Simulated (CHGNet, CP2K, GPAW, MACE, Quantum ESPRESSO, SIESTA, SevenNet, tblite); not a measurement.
# Generalised stacking fault on (110) of BePd (80 atoms) in GPAW

How near does GPAW come to plane waves for generalised stacking fault on (110) of BePd (80 atoms)?

Method: the method is named at each step, in GPAW 26.7.0.

## 1. Set-up

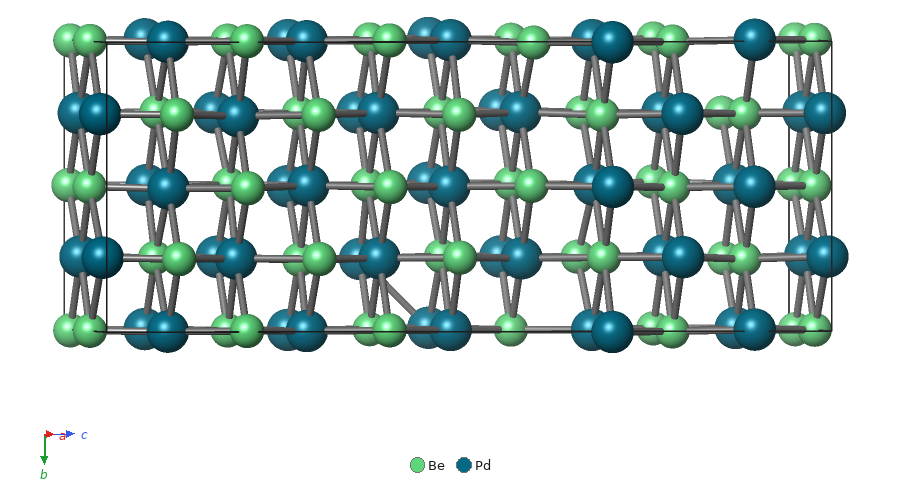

The cell as given, from the side, with the c axis across the page (beryllium green, palladium blue). Some periodic images of atoms are drawn too.

The cell holds 80 atoms: 40 Be and 40 Pd. Its edges and angles: a = 5.626 Å, b = 7.956 Å, c = 20.002 Å, α = 90.0°, β = 83.9°, γ = 90.0°. It derives from BePd (CsCl-type). CsCl-type BePd (a = 2.813 Å), cell with z along [110], 2 x 2 x 5 periods; the third cell vector is tilted by 0.750 of [001] and lengthened by 0 Å, so the cell holds one fault; displaced by a Gaussian of 0.01 Å. Then every atom was moved at random, 0.03 Å r.m.s. a Cartesian component. The structure's axis is c.

The yardstick, on the same geometry:

```
method                 : Kohn-Sham DFT, PBE, SSSP efficiency 1.3.0 pseudopotentials, plane waves (Quantum ESPRESSO 7.5); sssp-pbe-1.3.0-efficiency, cutoffs 55/440 Ry, Γ point
r.m.s. force component : 0.3677 eV/Å
longest force          : 1.658 eV/Å
pressure               : 7.469 GPa
time                   : 2.5 min on 4 MPI ranks of Arm Neoverse V1, shared host
CPU time               : 9.9 min
```

## 2. PBE, plane waves 450 eV

Method: Kohn-Sham DFT, PBE, PAW, plane waves.

Input file run.py:

```python
import numpy as np
from ase.io import read
from gpaw import GPAW, FermiDirac, PW
from ase.parallel import parprint as print

atoms = read("structure.xyz")
atoms.calc = GPAW(
    mode=PW(450),
    xc="PBE",
    kpts={"size": (1, 1, 1), "gamma": True},
    occupations=FermiDirac(0.05),
    maxiter=200,
    symmetry={"point_group": False},
    nbands=469,
    txt="gpaw.txt",
)
energy = atoms.get_potential_energy(force_consistent=True)
forces = atoms.get_forces()
print(f"energy {energy:.6f} eV")
print("forces (eV/A)")
for i, (a, f) in enumerate(zip(atoms, forces)):
    print(f"{i:4d} {a.symbol:2s} {f[0]:10.5f} {f[1]:10.5f} {f[2]:10.5f}")
stress = -atoms.get_stress(voigt=False) * 160.21766
print("stress (GPa, compression positive)")
for row in stress:
    print(" ".join(f"{x:10.4f}" for x in row))
print(f"Fermi level {atoms.calc.get_fermi_level():.4f} eV")
for k in range(len(atoms.calc.get_ibz_k_points())):
    for s in range(atoms.calc.get_number_of_spins()):
        e = atoms.calc.get_eigenvalues(kpt=k, spin=s)
        n = np.searchsorted(e, atoms.calc.get_fermi_level())
        print(f"k {k} spin {s} levels about the Fermi level:", np.round(e[max(n - 6, 0):n], 4).tolist(), "|", np.round(e[n:n + 6], 4).tolist())
```

Input file structure.xyz:

```xyz
80
Lattice="5.62600 0.00000 0.00000 0.00000 7.95637 0.00000 2.10975 0.00000 19.89091" Properties=species:S:1:pos:R:3 pbc="T T T"
Be 5.58505 7.94690 19.87559
Pd 1.38902 7.93656 1.96065
Be 0.67628 0.01878 0.02526
Pd 4.27701 0.00947 1.99824
Be 5.54807 3.99211 19.87122
Pd 1.43739 3.98200 2.01037
Be 2.77636 3.98781 19.86744
Pd 4.20584 4.03730 2.03265
Be 5.59144 1.99132 1.97616
Pd 1.37122 1.99776 3.92249
Be 2.80173 1.95743 1.99207
Pd 4.20538 2.05624 3.98455
Be 5.66657 7.93513 3.92627
Pd 1.38495 0.01520 5.98259
Be 2.74403 0.00501 4.00106
Pd 4.19636 0.00676 5.91615
Be 5.56964 5.95773 2.04121
Pd 1.46538 5.95749 3.96844
Be 2.78953 5.95964 1.95448
Pd 4.18855 5.96338 3.93462
Be 5.63345 4.01558 3.95610
Pd 1.40130 4.02576 5.96329
Be 2.79331 3.94938 4.02751
Pd 4.20848 3.96848 5.95514
Be 5.67989 2.00516 5.93326
Pd 1.39158 2.00453 7.93130
Be 2.83259 1.99952 5.98279
Pd 4.20411 1.97827 7.91996
Be 5.65745 7.92733 7.92772
Pd 1.41861 7.92446 9.91641
Be 2.79476 7.93743 7.97427
Pd 4.19288 7.94634 9.95281
Be 5.56999 5.96600 5.97921
Pd 1.36412 6.03029 8.00927
Be 2.84748 6.02369 5.99214
Pd 4.24347 5.96791 7.94363
Be 5.63492 3.99609 7.95716
Pd 1.36049 3.94556 9.91741
Be 2.82233 3.97429 7.91221
Pd 4.19580 4.00540 9.91721
Be 5.63016 2.01567 9.88916
Pd 1.39599 1.94883 11.91286
Be 2.81275 1.98376 9.95003
Pd 4.24184 1.97000 11.90431
Be 5.60472 0.04201 11.98268
Pd 7.05038 0.01647 13.88962
Be 2.83178 0.00406 11.93236
Pd 4.23499 7.95613 13.91270
Be 5.58362 5.94007 9.91880
Pd 1.40134 5.97484 11.93892
Be 2.83761 5.93227 9.97430
Pd 4.16854 5.98367 11.95006
Be 5.62999 3.97421 11.91963
Pd 7.03884 3.98909 13.90335
Be 2.81557 3.94819 11.92639
Pd 4.24082 3.97230 13.96819
[... 20 atom lines left out ...]
Be 5.64837 6.00173 17.89207
Pd 4.95892 5.92057 0.02486
Be 2.81308 6.01732 17.91534
Pd 2.10692 5.92941 0.00676
```

The run is started by

```console
$ OMP_NUM_THREADS=1 mpirun -np 2 gpaw python run.py > output.txt
```

Numbers of over 12 decimals in the logs are rounded to 6 here.

The program printed:

```text
energy -322.873002 eV
forces (eV/A)
   0 Be   -0.26192   -0.06922   -0.79713
   1 Pd    0.56574   -0.12069    0.32577
   2 Be   -0.74336   -0.16276   -1.47312
   3 Pd   -0.93988    0.20710   -0.04985
   4 Be   -0.03581   -0.23406   -0.68888
   5 Pd   -0.56166   -0.39080   -0.71136
   6 Be   -0.25594   -0.26071   -0.78867
   7 Pd   -0.01177   -0.55237   -0.68546
   8 Be    0.48754    0.09193    1.05581
   9 Pd    0.23853   -0.38203    0.18172
  10 Be    0.53516    0.17514    0.84249
  11 Pd   -0.06185   -0.48694   -0.10231
  12 Be   -0.07672    0.14102    0.57788
  13 Pd    0.17789    0.01038   -0.10392
  14 Be    0.40308    0.10125    0.02307
  15 Pd    0.26594    0.03238    0.12548
  16 Be    0.75843    0.05965    1.04111
  17 Pd   -0.75331    0.15690    0.20305
  18 Be    0.69197    0.24029    1.53828
  19 Pd    0.56004    0.35426    0.44555
  20 Be    0.09312   -0.08317    0.42397
  21 Pd    0.08871    0.05789    0.24312
  22 Be    0.09999    0.15702    0.05495
  23 Pd    0.25821    0.11209    0.24660
[...]
72 Be    0.07828   -0.17453   -0.51612
  73 Pd   -0.14219    0.17917    0.08195
  74 Be   -0.09626   -0.23990   -0.20941
  75 Pd    0.21505    0.21527    0.33034
  76 Be   -0.17609   -0.22895   -0.15530
  77 Pd   -0.39756    0.38781   -0.32180
  78 Be   -0.19727   -0.45456   -0.39336
  79 Pd    0.27802    0.27776   -0.65268
stress (GPa, compression positive)
   16.5866    -0.0548     1.4734
   -0.0548     0.8212     0.2255
    1.4734     0.2255     5.6479
Fermi level 9.6020 eV
k 0 spin 0 levels about the Fermi level: [9.3181, 9.4112, 9.4321, 9.4706, 9.538, 9.5589] | [9.6596, 9.7004, 9.7298, 9.742, 9.7599, 9.7688]
```

gpaw.txt:

```text
Input parameters:
  mode=PW(ecut=450.000000),
  kpts=MonkhorstPack(size=(1, 1, 1), gamma=True),
  maxiter=200,
  nbands=469,
  occupations=Occupations(name='fermi-dirac', width=0.05, fixmagmom=False),
  symmetry=Symmetry(point_group=False),
  xc=XC(name='PBE')
Diagonalizing LCAO Hamiltonian
Converting LCAO to pw mode
Unit cell  # Å
| periodic |        x |        y |         z |   lengths |    angles |
|----------|----------|----------|-----------|-----------|-----------|
|      yes | 5.626000 | 0.000000 |  0.000000 |  5.626000 | 90.000000 |
|      yes | 0.000000 | 7.956370 |  0.000000 |  7.956370 | 83.945500 |
|      yes | 2.109750 | 0.000000 | 19.890910 | 20.002483 | 90.000000 |
Number of symmetries: 1
Symmetry operations  # r_c * U_cc + t_c -> r_c
|   | kind |            matrix            |
|---|------|------------------------------|
| 0 |  E   |  1, 0, 0,  0, 1, 0,  0, 0, 1 |
BZ-sampling:
  Number of BZ points: 1
  Number of IBZ points: 1
[... lines left out ...]
  Converge bands: occupied
[... lines left out ...]
  Fermi-Dirac:
[... lines left out ...]
convergence criteria:
- Maximum [total energy] change in last 3 cyles: 0.0005 eV / valence electron
- Maximum integral of absolute [dens]ity change: 0.0001 electrons / valence electron
- Maximum integral of absolute [eigenst]ate change: 4e-08 eV^2 / valence electron
maximum number of iterations: 200
SCF iterations
|iter     |      energy | eigst |  dens |
|---------|-------------|-------|-------|
|iter:   1| -462.580098 | +0.67 |       |
|iter:   2| -417.389121 | -0.80 | -0.76 |
|iter:   3|-3411.053902 | +1.88 | -0.83 |
|iter:   4|-1107.141200 | +1.84 | -0.38 |
|iter:   5|-1546.170211 | +1.74 | -0.63 |
|iter:   6| -795.596148 | +0.57 | -0.55 |
|iter:   7| -768.880236 | +0.23 | -0.73 |
[...]
|iter:  17| -322.862723 | -1.88 | -1.51 |
|iter:  18| -322.750883 | -2.83 | -2.20 |
|iter:  19| -322.790157c| -3.16 | -2.48 |
|iter:  20| -322.695509c| -3.45 | -2.42 |
|iter:  21| -322.695312c| -4.00 | -2.86 |
[...]
|iter:  27| -322.688347c| -5.55 | -3.89 |
|iter:  28| -322.684271c| -5.70 | -3.47 |
|iter:  29| -322.684958c| -6.30 | -4.00c|
|iter:  30| -322.684983c| -6.58 | -4.21c|
|iter:  31| -322.685010c| -6.69 | -4.29c|
|iter:  32| -322.684926c| -6.97 | -4.25c|
|iter:  33| -322.684980c| -7.49c| -4.63c|
Converged in 33 steps
Energy contributions relative to reference atoms: (reference = -5505027.027668)
Energy contributions:
  Kinetic:          68.326805
  Coulomb:        -193.192024
  Zero:             -4.039445
  External:          0.000000
  Xc:             -193.592295
  Entropy:          -0.376043
  Spinorbit:         0.000000
  ----------------------------
  Free energy:    -322.873002
  Extrapolated:   -322.684980
dipole moment: (23.023907, 45.144888, 39.040294)  # |e|*Ang
Fermi level: 9.602
Eigenvalues  # (at kpt = [0.000, 0.000, 0.000])
| band index |      eig [eV] | occ [0-2] |
|------------|---------------|-----------|
|          0 |       -41.736 |     2.000 |
|        ... |               |           |
|        352 |         8.838 |     2.000 |
|        353 |         9.276 |     1.997 |
[...]
|        ... |               |           |
[...]
Gap: 0.101 eV
Transition (v -> c):
  (s=0, k=0, n=359, [0.00, 0.00, 0.00]) -> (s=0, k=0, n=360, [0.00, 0.00, 0.00])
No difference between direct/indirect transitions
Stress tensor  # eV/Ang^3
|         x |         y |         z |
|-----------|-----------|-----------|
[...]
|  0.000342 | -0.005125 | -0.001407 |
| -0.009196 | -0.001407 | -0.035252 |
```

Banners, paths, timers and routine set-up lines are dropped from the logs unmarked, and long logs keep their key lines alone; longer cuts are marked.

Numbers from this run, and their distance from the reference:

| Item | Value |
| --- | --- |
| r.m.s. force component | 0.3726 eV/Å |
| r.m.s. difference of force components | 9.819 meV/Å |
| longest difference of force vectors | 54.84 meV/Å |
| force difference over r.m.s. force | 2.67 % |
| slope of forces against the reference's | 1.013 |
| correlation of force components | 0.9997 |
| spacing of highest filled and lowest empty level | 0.1007 eV |
| pressure | 7.685 GPa |
| pressure difference | 0.2162 GPa |

Length of the force difference by element (eV/Å):

```tsv
element	atoms	mean	most
Be	40	0.012	0.047
Pd	40	0.012	0.055
```

Levels nearest the highest filled one (eV from it): -0.24, -0.15, -0.13, -0.09, -0.02, 0.00, 0.10, 0.14, 0.17, 0.18, 0.20, 0.21.

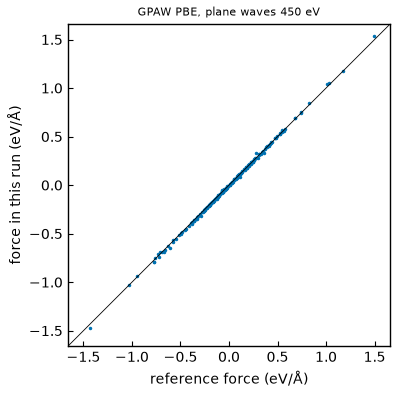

Force components against those of the reference; the line marks equality.

Local excerpt of 9 atoms (numbers count through the whole input) about Be19, which bears the longest force; x, y, z are measured from there.

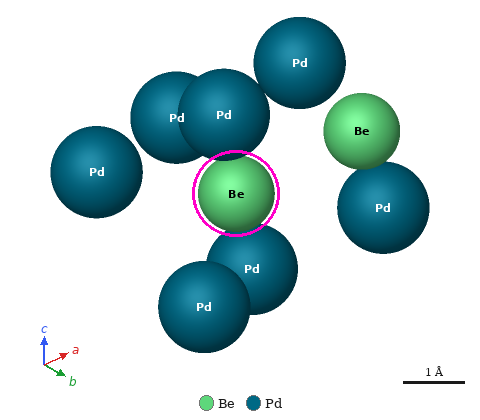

The atoms of the table, within 2.8 Å (arrows a, b, c point along x, y, z); some may hide others; the central atom is ringed.

```tsv
atom	x	y	z	distance (Å)	Fx	Fy	Fz (eV/Å)
Be19	0.00	0.00	0.00	0.00	0.69	0.24	1.54
Pd80	-0.68	-0.03	-1.95	2.06	0.28	0.28	-0.65
Pd8	1.42	-1.92	0.08	2.39	-0.01	-0.55	-0.69
Pd6	-1.35	-1.98	0.06	2.40	-0.56	-0.39	-0.71
Pd18	-1.32	0.00	2.01	2.41	-0.75	0.16	0.20
Pd2	-1.40	1.98	0.01	2.42	0.57	-0.12	0.33
Pd20	1.40	0.00	1.98	2.42	0.56	0.35	0.45
Pd4	1.49	2.01	0.04	2.50	-0.94	0.21	-0.05
Be17	2.78	0.00	0.09	2.78	0.76	0.06	1.04
```

Atoms are counted from 1 here, from 0 in the log.

Forces lie 2.7 % from the reference's.

Further runs of this program without a result: GPAW PBE, LCAO dzp, h 0.2 Å (cut off at its time limit); GPAW PBE, LCAO dzp, h 0.2 Å, other mixer settings (cut off at its time limit); GPAW LDA, LCAO dzp, h 0.2 Å (cut off at its time limit).

## 3. Outcome

| Item | Value |
| --- | --- |
| force difference from the reference | GPAW PBE, plane waves 450 eV, 2.7 % |

What this shows: PBE on plane waves or a grid with other potentials, cutoffs or grids differs from the reference by 2.7 % (GPAW PBE, plane waves 450 eV) of the r.m.s. force; this holds the reference's own error, so differences of a few per cent don't tell which side is nearer the exact PBE result. The potentials hold different valence shells: 880 electrons in the reference, 720 in GPAW; this bears on differences. The reference's pressure holds the uncorrected Pulay stress of its 55 Ry basis, so small pressure differences, and their order, may be the reference's own error. The cell is under 6 Å thick along one periodic direction, so every atom has periodic images of itself close by, which move with it and show among its neighbours and in g(r). The reference's stress is far from hydrostatic: its diagonal is 16.6, 0.5, 5.3 GPa, compression counted positive. The host structure and its lattice constant were typed by rule, without a check against the phase diagram. The reference's pressure of 7.5 GPa says that the cell would expand at this level of theory. The electronic-structure runs sample only Γ, in a cell whose shortest periodic width is 6 Å, which is coarse for a cell with partly filled levels.

[Also dropped from logs without a mark: logging warnings of Python, and SIESTA's first energy breakdown and zero terms.]

[Logs are printed without paths, hosts, clocks, repeated set-up lines and the standing remarks that a program may print on its own settings, such as how far it seeks lower states.]

[Hosts, paths, dates, database ids (printed as entryN), source tags and the programs' standing remarks are cut or masked in the printed files.]
